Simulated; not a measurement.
# Electron–phonon coupling in LuAs

LuAs (space group Fm3̄m, No. 225), with a = 5.609 Å. Computed with PBEsol: phonons by linear response on 6 × 6 × 6 wavevectors and couplings interpolated to a 32 × 32 × 32 mesh, at the computed lattice constants.

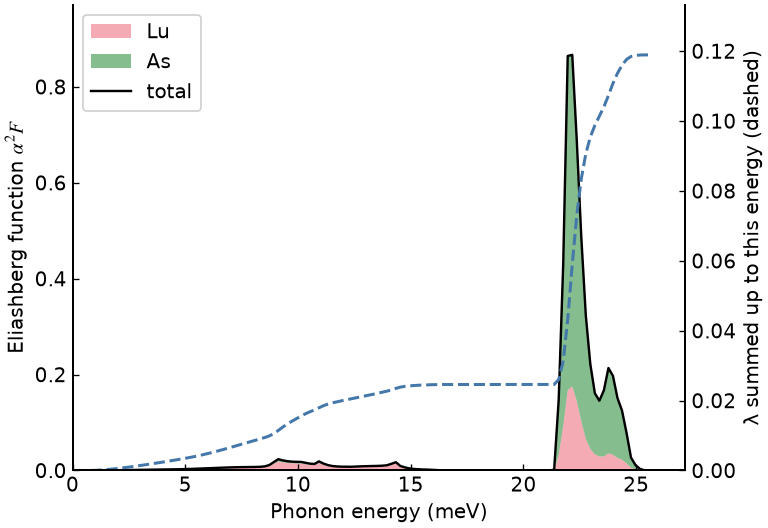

α²F counts the phonons at each energy, weighted by how strongly they scatter electrons at the Fermi level; λ is twice the integral of α²F(ω)/ω. The dashed line ends at λ = 0.12. Phonons under 22.2 meV supply half of it. As accounts for 67 % of λ. The logarithmic mean of the phonon energies, weighted by the coupling, is 18.2 meV. The density of states at the Fermi level is 0.12 per eV, spin and cell.

The run (DFPT phonons and electron-phonon coupling, PBEsol, LuAs, 2 atoms, k-mesh 18×18×18, cutoff 420 eV, q-mesh 6×6×6, dense mesh 32×32×32) took 2.1 min on 1 × NVIDIA GB200 (shared by up to 2 runs) with 16 threads of Arm Neoverse V2, shared host.
